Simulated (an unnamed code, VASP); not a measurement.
# MgB2: VASP beside the unnamed code

Aim: how closely do two programs agree when they are given the same cell, functional and k mesh?

Calculated with the unnamed code; plane waves, with VASP 6.6.1 beside it; band structure at PBEsol.

## (1) Starting point

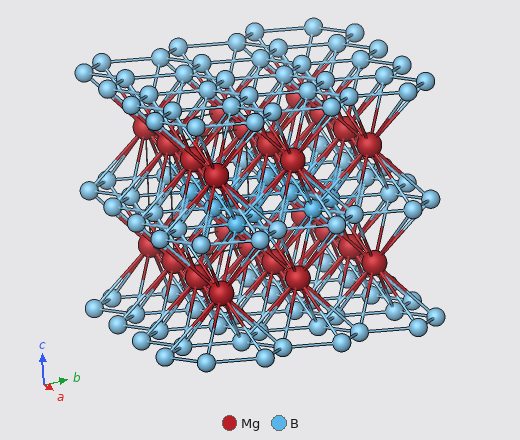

The starting structure, seen slightly off an axis (magnesium red, boron blue). 3×2×1 cells are drawn. Some periodic images of atoms are drawn too.

## (2) VASP: band structure, PBEsol

The same path points are solved in both programs, so levels can be compared one by one.

Lines of VASP's logs that name or quote its potential files are left out.

Contents of INCAR:

```
SYSTEM = MgB2
PREC = Accurate
ENCUT = 420
EDIFF = 1E-06
NELM = 100
ISMEAR = 0
SIGMA = 0.02
LREAL = .FALSE.
ALGO = Normal
GGA = PS
NBANDS = 17
LORBIT = 11
LWAVE = .FALSE.
LCHARG = .FALSE.
KPAR = 4
```

Contents of POSCAR:

```
MgB2
1.0
    3.0850000000      0.0000000000      0.0000000000
   -1.5425000000      2.6716883707      0.0000000000
    0.0000000000      0.0000000000      3.5230000000
Mg B
1 2
Direct
    0.0000000000      0.0000000000      0.0000000000
    0.3333333333      0.6666666667      0.5000000000
    0.6666666667      0.3333333333      0.5000000000
```

Contents of KPOINTS:

```
Automatic mesh
0
Gamma
5 5 4
0 0 0
```

Contents of KPOINTS_OPT:

```
Line mode
16
Line-mode
Reciprocal
  0.00000000   0.00000000   0.00000000 GAMMA
  0.50000000   0.00000000   0.00000000 M

  0.50000000   0.00000000   0.00000000 M
  0.33333333   0.33333333   0.00000000 K

  0.33333333   0.33333333   0.00000000 K
  0.00000000   0.00000000   0.00000000 GAMMA

  0.00000000   0.00000000   0.00000000 GAMMA
  0.00000000   0.00000000   0.50000000 A

  0.00000000   0.00000000   0.50000000 A
  0.50000000   0.00000000   0.50000000 L

  0.50000000   0.00000000   0.50000000 L
  0.33333333   0.33333333   0.50000000 H

  0.33333333   0.33333333   0.50000000 H
  0.00000000   0.00000000   0.50000000 A

  0.50000000   0.00000000   0.50000000 L
  0.50000000   0.00000000   0.00000000 M

  0.33333333   0.33333333   0.00000000 K
  0.33333333   0.33333333   0.50000000 H
```

PAW data sets: Mg and B (PBE family, release 64).

Command:

```sh
$ mpirun -np 4 vasp_std
```

Numbers of over 12 decimals in the logs are rounded to 6 here.

Output:

```text
[banner, memory and clock lines left out]
running    4 mpi-ranks, on    1 nodes
 distrk:  each k-point on    1 cores,    4 groups
 distr:  one band on    1 cores,    1 groups

 POSCAR found type information on POSCAR MgB
 POSCAR found :  2 types and       3 ions
|                                                                             |
|               ----> ADVICE to this user running VASP <----                  |
|                                                                             |
|     You enforced a specific xc type in the INCAR file but a different       |
|     [... a line on the potential file left out ...]
|     I HOPE YOU KNOW WHAT YOU ARE DOING!                                     |
|                                                                             |

 LDA part: xc-table for (Slater+PW92), standard interpolation
 POSCAR, INCAR and KPOINTS ok, starting setup
 FFT: planning ... GRIDC
 FFT: planning ... GRID_SOFT
 FFT: planning ... GRID
 WAVECAR not read
 entering main loop
       N       E                     dE             d eps       ncg     rms          rms(c)
DAV:   1    -0.486621030041E-01   -0.48662E-01   -0.29082E+03   574   0.320E+02
DAV:   2    -0.175016838215E+02   -0.17453E+02   -0.16876E+02   685   0.791E+01
DAV:   3    -0.178263056921E+02   -0.32462E+00   -0.32396E+00   616   0.778E+00
DAV:   4    -0.178269716758E+02   -0.66598E-03   -0.66595E-03   650   0.402E-01
DAV:   5    -0.178269746058E+02   -0.29299E-05   -0.29299E-05   620   0.270E-02    0.515E+00
DAV:   6    -0.164456259827E+02    0.13813E+01   -0.10962E+00   563   0.381E+00    0.249E+00
DAV:   7    -0.162324597178E+02    0.21317E+00   -0.69188E-01   576   0.300E+00    0.764E-01
DAV:   8    -0.162312019401E+02    0.12578E-02   -0.11768E-01   553   0.130E+00    0.482E-01
DAV:   9    -0.162201610298E+02    0.11041E-01   -0.21977E-02   525   0.517E-01    0.617E-02
DAV:  10    -0.162202629790E+02   -0.10195E-03   -0.10224E-03   628   0.142E-01    0.414E-02
DAV:  11    -0.162201944375E+02    0.68542E-04   -0.20049E-04   560   0.519E-02    0.539E-03
DAV:  12    -0.162201941442E+02    0.29331E-06   -0.53322E-06   572   0.106E-02
   1 F= -.16220194E+02 E0= -.16219770E+02  d E =-.848022E-03
 Start KPOINTS_OPT (optional k-point list driver)
k-point batch [1-15\144]
       N       E                     dE             ncg
DAV:   1     0.387060427796E+03   -0.19413E+04      542
DAV:   2     0.120639311530E+03   -0.26642E+03      615
DAV:   3     0.113009398304E+03   -0.76299E+01      631
DAV:   4     0.112989897663E+03   -0.19501E-01      647
DAV:   5     0.112989827006E+03   -0.70657E-04      643
DAV:   6     0.112989826591E+03   -0.41496E-06      558
[...]
k-point batch [136-144\144]
       N       E                     dE             ncg
DAV:   1     0.196295837199E+04   -0.28857E+04      322
DAV:   2     0.181660926358E+04   -0.14635E+03      427
DAV:   3     0.181398424049E+04   -0.26250E+01      336
DAV:   4     0.181397836882E+04   -0.58717E-02      375
DAV:   5     0.181397834286E+04   -0.25954E-04      333
DAV:   6     0.181397834266E+04   -0.20769E-06      327
```

OUTCAR, selected parts (step 2):

```text
ion  position               nearest neighbor table
   1  0.000  0.000  0.000-   2 2.51   3 2.51   2 2.51   3 2.51   3 2.51   3 2.51   2 2.51   2 2.51
                             3 2.51   3 2.51   2 2.51   2 2.51
   2  0.333  0.667  0.500-   3 1.78   3 1.78   3 1.78   1 2.51   1 2.51   1 2.51   1 2.51   1 2.51
                             1 2.51
   3  0.667  0.333  0.500-   2 1.78   2 1.78   2 1.78   1 2.51   1 2.51   1 2.51   1 2.51   1 2.51
                             1 2.51

  LATTYP: Found a hexagonal cell.
 ALAT       =     3.0850000000
 C/A-ratio  =     1.1419773096

 Subroutine GETGRP returns: Found 24 space group operations
 (whereof 24 operations were pure point group operations)

The static configuration has the point symmetry D_6h.

 Found     15 irreducible k-points:

   k-points           NKPTS =     15   k-points in BZ     NKDIM =     15   number of bands    NBANDS=     17

   dimension x,y,z NGX =    24 NGY =   24 NGZ =   24
   dimension x,y,z NGXF=    48 NGYF=   48 NGZF=   48

   ENCUT  =  420.0 eV  30.87 Ry    5.56 a.u.   5.16  5.16  5.89*2*pi/ulx,y,z

   NELECT =       8.0000    total number of electrons

 k-points in reciprocal lattice and weights: Automatic mesh
   0.00000000  0.00000000  0.00000000       0.010
   0.20000000  0.00000000  0.00000000       0.060
   0.40000000  0.00000000  0.00000000       0.060
   0.20000000  0.20000000  0.00000000       0.060
   0.40000000  0.20000000  0.00000000       0.060
   0.00000000  0.00000000  0.25000000       0.020
   0.20000000  0.00000000  0.25000000       0.120
   0.40000000  0.00000000  0.25000000       0.120
   0.20000000  0.20000000  0.25000000       0.120
[...]
0.20000000  0.20000000  0.50000000       0.060
   0.40000000  0.20000000  0.50000000       0.060

 average (electrostatic) potential at core
       1 -35.4225       2 -26.2826       3 -26.2826

 E-fermi :   5.4691

 k-point     1 :       0.0000    0.0000    0.0000
  band No.  band energies     occupation
      1      -7.2014      2.00000
      2       2.2592      2.00000
      3       5.5827      0.00000
      4       5.5827      0.00000
      5       6.8293      0.00000
      6      11.4819      0.00000
      7      11.4819      0.00000
    ...

 k-point     2 :       0.2000    0.0000    0.0000
  band No.  band energies     occupation
      1      -6.5100      2.00000
      2       2.8671      2.00000
      3       2.9311      2.00000
      4       4.3969      2.00000
      5       7.4566      0.00000
      6      10.8026      0.00000
      7      12.9727      0.00000
      8      14.0445      0.00000
      9      14.4088      0.00000
    ...

 k-point     3 :       0.4000    0.0000    0.0000
  band No.  band energies     occupation
      1      -4.4906      2.00000
      2      -1.1689      2.00000
      3       3.2016      2.00000
      4       4.7546      2.00000
      5       8.8465      0.00000
      6       9.2112      0.00000
      7      10.1816      0.00000
      8      13.0456      0.00000
      9      17.9080      0.00000
    ...

  Total       -0.6048401     -0.6048401     -0.6049533      0.0000000      0.0000000      0.0000000
  in kB      -33.3731777    -33.3731777    -33.3794201      0.0000000      0.0000000      0.0000000
  external PRESSURE =     -33.3752585 kB  Pullay stress =       0.0000000 kB

  energy-cutoff  :      420.00
  volume of cell :       29.04
      direct lattice vectors                 reciprocal lattice vectors
     3.085000000  0.000000000  0.000000000     0.324149109  0.187147575  0.000000000
    -1.542500000  2.671688371  0.000000000     0.000000000  0.374295150  0.000000000
     0.000000000  0.000000000  3.523000000     0.000000000  0.000000000  0.283848992

 POSITION                                       TOTAL-FORCE (eV/Angst)
 -----------------------------------------------------------------------------------
      0.00000      0.00000      0.00000        -0.000000      0.000000      0.000000
     -0.00000      1.78113      1.76150         0.000000      0.000000      0.000000
      1.54250      0.89056      1.76150        -0.000000     -0.000000     -0.000000
 -----------------------------------------------------------------------------------
    total drift:                                0.000000     -0.000000      0.000000

  FREE ENERGIE OF THE ION-ELECTRON SYSTEM (eV)
  ---------------------------------------------------
  free  energy   TOTEN  =       -16.2201941442 eV

  energy  without entropy=      -16.2193461219  energy(sigma->0) =      -16.21977013

 total charge
# of ion       s       p       d       tot
------------------------------------------
    1        0.159   0.178   0.056   0.394
    2        0.681   1.226   0.000   1.907
    3        0.681   1.226   0.000   1.907
--------------------------------------------------
tot          1.521   2.630   0.056   4.208

[... 3 further parts left out ...]
```

The run ends at a pressure of -3.34 GPa.

## (3) the unnamed code: band structure, PBEsol

The unnamed code runs on its default PAW (the set named soft_2) files.

The same cell, functional, mesh and smearing now go to the unnamed code, which takes its cutoff from its data sets.

Contents of input.yaml:

```yaml
crystal:
  lattice:
    - [3.085, 0.0, 0.0]
    - [-1.5425, 2.6716883707, 0.0]
    - [0.0, 0.0, 3.523]
  atoms:
    - { symbol: Mg, position: [0.0, 0.0, 0.0] }
    - { symbol: B, position: [0.3333333333, 0.6666666667, 0.5] }
    - { symbol: B, position: [0.6666666667, 0.3333333333, 0.5] }
hamiltonian:
  xc: pbesol
  pseudopotentials: { kind: paw }
kpoints:
  mp_grid: { grid: [5, 5, 4] }
  band_path:
    path:
      - [0.0, 0.0, 0.0]
      - [0.13333, 0.0, 0.0]
      - [0.3, 0.0, 0.0]
      - [0.46667, 0.0, 0.0]
      - [0.46667, 0.06667, 0.0]
      - [0.41111, 0.17778, 0.0]
      - [0.35556, 0.28889, 0.0]
      - [0.28889, 0.28889, 0.0]
      - [0.17778, 0.17778, 0.0]
      - [0.06667, 0.06667, 0.0]
      - [0.0, 0.0, 0.03333]
      - [0.0, 0.0, 0.2]
      - [0.0, 0.0, 0.36667]
      - [0.0, 0.0, 0.5]
      - [0.16667, 0.0, 0.5]
      - [0.3, 0.0, 0.5]
      - [0.46667, 0.0, 0.5]
      - [0.46667, 0.06667, 0.5]
      - [0.41111, 0.17778, 0.5]
      - [0.35556, 0.28889, 0.5]
      - [0.28889, 0.28889, 0.5]
      - [0.17778, 0.17778, 0.5]
      - [0.06667, 0.06667, 0.5]
      - [0.5, 0.0, 0.46667]
      - [0.5, 0.0, 0.3]
      - [0.5, 0.0, 0.13333]
      - [0.33333, 0.33333, 0.0]
      - [0.33333, 0.33333, 0.16667]
      - [0.33333, 0.33333, 0.33333]
      - [0.33333, 0.33333, 0.5]
    npoints: 1
scf:
  occupations: { method: gaussian, width: 0.02 }
  n_extra_bands: 7
output:
  forces: true
  stress: true
  eigenvalues: true
```

Command:

```sh
$ dft run input.yaml --threads 2 --pin off --max-ram 4608MiB --backend cpu --events-out ev --progress --plain --runs-dir out
```

Output:

```text
scf.n_extra_bands = 7 over 8 filled bands (N_el = 16.0): the run solves 15 bands
Engine: dft, aarch64-unknown-linux-gnu
Pseudopotentials: kind: paw
Pseudopotential: Mg, paw, valence charge 10, recommended cutoff 420 eV (normal), Mg.paw
Pseudopotential: B, paw, valence charge 3, recommended cutoff 420 eV (normal), B.paw
Functional definition: PBEsol
  exchange = pbesol_x
  correlation = pbesol_c
Crystal: 3 atoms, lattice volume = 29.037 Å³
Basis set: ecut = 420 eV, 563 PW (Γ), exchange–correlation on 48×48×48 points (8 copies of the dense FFT grid, shifted against one another)
Bands: 15, of which v1, the nominal top of the filled ones, is band 8 counted from 1 (7 counted from 0)
Symmetry: 24 space group operations
Space group: P6/mmm (ITA 191), of the structure as read, at distance tolerance 3.1e-5 Å
k-points: 15 of 100
Non-local potential: Mg, projectors of the file, l = 0: 3, l = 1: 2, l = 2: 1
Non-local potential: B, projectors of the file, l = 0: 2, l = 1: 2, l = 2: 1
PAW form: soft (Blöchl's): semilocal exchange-correlation on the pseudo side does not see the compensation charge
PAW frozen core: Mg, regenerated for the run's functional, and the local potential with it (the file was generated under x = pbe(κ = 0.804, μ = 0.219515), c = pbe(β = 0.066725))
PAW frozen core: B, regenerated for the run's functional, and the local potential with it (the file was generated under x = pbe(κ = 0.804, μ = 0.219515), c = pbe(β = 0.066725))
PAW one-centre angular grid: Mg, 110 points (default); XC on 64 Gauss nodes
PAW one-centre angular grid: B, 110 points (default); XC on 64 Gauss nodes
Initial density: superposition of atomic densities (neutral atoms: chi_scale 0, normalization atom), corrected by the library's trained network
Initial wavefunctions: pseudopotential atomic-orbital guess
Functional: x = pbesol(κ = 0.804, μ = 0.123457), c = pbesol(β = 0.046)
SCF iter   1: F=—  HF=-2217.791514 eV  |F-HF|=—  |Δ(HF+E_count)|=         —  Δρ=3.78e-3  dr2=5.32e-3  ethr=1.77e-3  ⟨swp⟩=5.8  Hψ=1140  notcnv=0  defer=1
preconditioner: auto → none  [insulator: Δε(μ)=0.405 eV  Ē_g=13.773 eV  σ=0.020 eV  W_gap=0.83  n_scr=8 (ndim 8)  ℏωp=19.5 eV  f_vac=0.000  D(μ)=4.24/eV (n_scr^D=70)  ε∞_Penn≈3.0]
SCF iter   2: F=—  HF=-2217.789971 eV  |F-HF|=—  |Δ(HF+E_count)|=   1.54e-3  Δρ=1.08e-3  dr2=2.24e-4  ethr=3.32e-5  ⟨swp⟩=2.1  Hψ=448  notcnv=0  defer=31
SCF iter   3: F=—  HF=-2217.789886 eV  |F-HF|=—  |Δ(HF+E_count)|=   8.50e-5  Δρ=2.28e-4  dr2=8.68e-6  ethr=1.40e-6  ⟨swp⟩=2.4  Hψ=306  notcnv=0  defer=31
SCF iter   4: F=—  HF=-2217.789909 eV  |F-HF|=—  |Δ(HF+E_count)|=   2.30e-5  Δρ=6.66e-5  dr2=4.53e-7  ethr=5.42e-8  ⟨swp⟩=1.9  Hψ=242  notcnv=0  defer=31
iter 5 did not close the SCF: its close was put off for the readings that it lacked (scf_convergence_deferred on its scf_iter line)
SCF iter   5: F=-2217.789910 eV  HF=-2217.789910 eV  |F-HF|=2.91e-9  |Δ(HF+E_count)|=   4.46e-7  Δρ=5.53e-6  dr2=4.17e-9  ethr=2.83e-9  ⟨swp⟩=2.3  Hψ=302  notcnv=0  defer=31
SCF iter   6: F=-2217.789910 eV  HF=-2217.789910 eV  |F-HF|=3.87e-11  |Δ(HF+E_count)|=   3.57e-9  Δρ=6.44e-7  dr2=7.07e-11  ethr=2.61e-11  ⟨swp⟩=4.9  Hψ=867  notcnv=0
SCF 1 converged in 6 iterations: F = -2217.789910 eV  dr2 = 7.07e-11
  greatest PAW one-centre occupation: 1.000 electrons in one spin orbital (limit 2), on the Mg atom at site 0 (counted from 0), in its partial waves of l = 0
NSCF: frozen V_eff on 30 k-points
SCF converged after 6 iterations
Free energy (F): -2217.789910 eV
Harris-Foulkes:  -2217.789910 eV  (|F-HF|=3.87e-11)
Internal energy: -2217.789062 eV  (E = F + TS)
E sigma→0 (E₀):  -2217.789486 eV
Entropy (-TS):   -0.000848 eV (-0.283 meV/atom)
Fermi energy:    9.438242 eV
--- Per-component energies (eV) ---
  E_band       = -292.387172
  E_kinetic    = 173.457390
  E_local      = -1521.203969  (includes V_loc(G=0)·N_el)
  E_nonlocal   = 118.597995
  E_hartree    = 541.070049
  E_xc         = -93.467974
  E_vxc        = -114.516466  (∫ρ·V_xc dr)
  E_paw        = -431.469786  (= ΣΔE_a)
  E_vpaw       = -30.862026  (= ΣTr[D̂ρ^β])
  E_aug_tail   = -0.000014  (compensation charges beyond the density's cutoff)
  E_ewald      = -1004.861037
  E_core_change = 0.088284  (= ΣΔE_core)
  E_smearing   = -0.000848  (= −TS)
  E_closure    = -0.000000  (closes the sum)
  Σ components = -2217.789910   (vs F -2217.789910, Δ=0.00e0)
--- Forces (eV/Å), atoms counted from 1 ---
  atom   1  Mg    -0.00000000     0.00000000     0.00000000
  atom   2  B      0.00000000    -0.00000000     0.00000000
  atom   3  B      0.00000000     0.00000000     0.00000000
  max |Σ_I F_I| component: 1.85e-17 eV/Å
--- Stress (GPa, compression-positive) ---
       -3.550463       0.000000       0.000000
        0.000000      -3.550463       0.000000
        0.000000       0.000000      -3.086475
  P = ⅓ Tr σ = -3.3958 GPa (-33.958 kbar)
--- Band table (eV; the first three rows and the last of 15) ---
  k-point 0: bands = [... 4 lower, -3.2370, 6.2355, 9.5360, 9.5360, 10.7894, 15.4354, 15.4354, 17.2630, ... 3 higher]
  k-point 1: bands = [... 4 lower, -2.7231, 3.6455, 9.7159, 9.7159, 14.6293, 15.5957, 15.5957, 17.1811, ... 3 higher]
  k-point 2: bands = [... 4 lower, -1.9407, 1.7309, 9.9117, 9.9117, 15.7741, 15.7741, 17.0990, 19.0489, ... 3 higher]
  k-point 14: bands = [... 4 lower, 2.0693, 2.6599, 5.3434, 6.1631, 7.8533, 13.6893, 17.6471, 22.4399, ... 3 higher]
```

It took 0.7 s on 2 threads of Arm Neoverse V1, shared host; peak memory 0.25 GiB; 1.2 s of CPU time.

## (4) Comparison

Known differences besides the PAW data sets themselves: the data sets hold 16 valence electrons in the unnamed code (default PAW (the set named soft_2) files) and 8 in VASP; the unnamed code makes its cores anew for this functional, VASP keeps those of its PBE data sets; VASP leaves aspherical gradient terms in its spheres out (LASPH is not set), the unnamed code keeps them. Total energies have different zeros and are not compared.

Both answers:

```csv
quantity,unnamed code,VASP,difference
pressure (GPa),-3.40,-3.34,-0.06
```

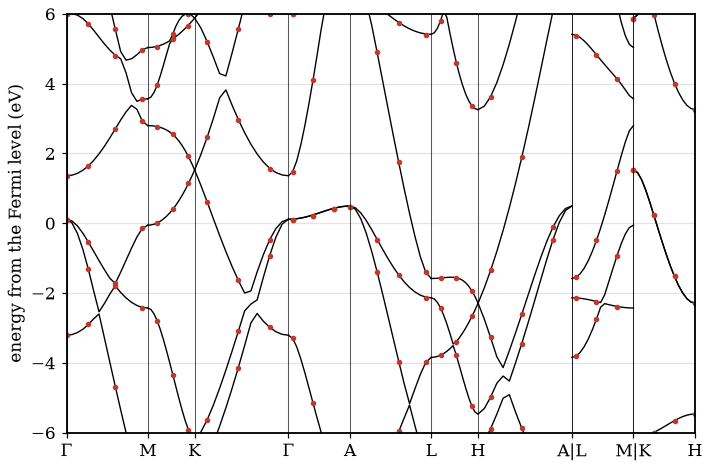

Bands from VASP (lines) and levels from the unnamed code (dots). Dots without a line are higher empty bands that the VASP plot leaves out.

Levels from 3 eV below to 2 eV above the Fermi level differ by 11 meV r.m.s. and 19 meV at most; each VASP level is matched to the nearest of the unnamed code, which flatters the figure a little. The unnamed code's pressure holds a Pulay correction of 0.16 GPa; VASP's holds none.

## (5) Further runs

An all-electron run, which needs no data sets, serves as referee.

```csv
run,r.m.s. difference of levels near the Fermi level (meV)
as above,11
The unnamed code's all-electron LAPW method,12
```

The further unnamed-code run took 3.2 s on 2 threads of Arm Neoverse V1, shared host.

## (6) Results

* r.m.s. difference of levels near the Fermi level (band structure, PBEsol): 11 meV

What this shows: The r.m.s. difference of levels near the Fermi level is 11 meV (band structure, PBEsol), within the 80 meV picked in this series as the mark of a large difference. For band structure, PBEsol: no further run halves the r.m.s. difference of levels near the Fermi level; only the unnamed code's side was varied. The all-electron run, which needs no data set, lies 12 meV from VASP, against 11 for the unnamed code's PAW result. Differences of this kind measure data sets and numerical settings, not the functional's error against experiment.

[Lines on the potential files, build, host, timing and source positions are cut from VASP's logs without a mark.]

[Logs are printed without paths, hosts, clocks, repeated set-up lines and the standing remarks that a program may print on its own settings, such as how far it seeks lower states.]

[Hosts, paths, dates, database ids (printed as entryN), source tags and the programs' standing remarks are cut or masked in the printed files.]
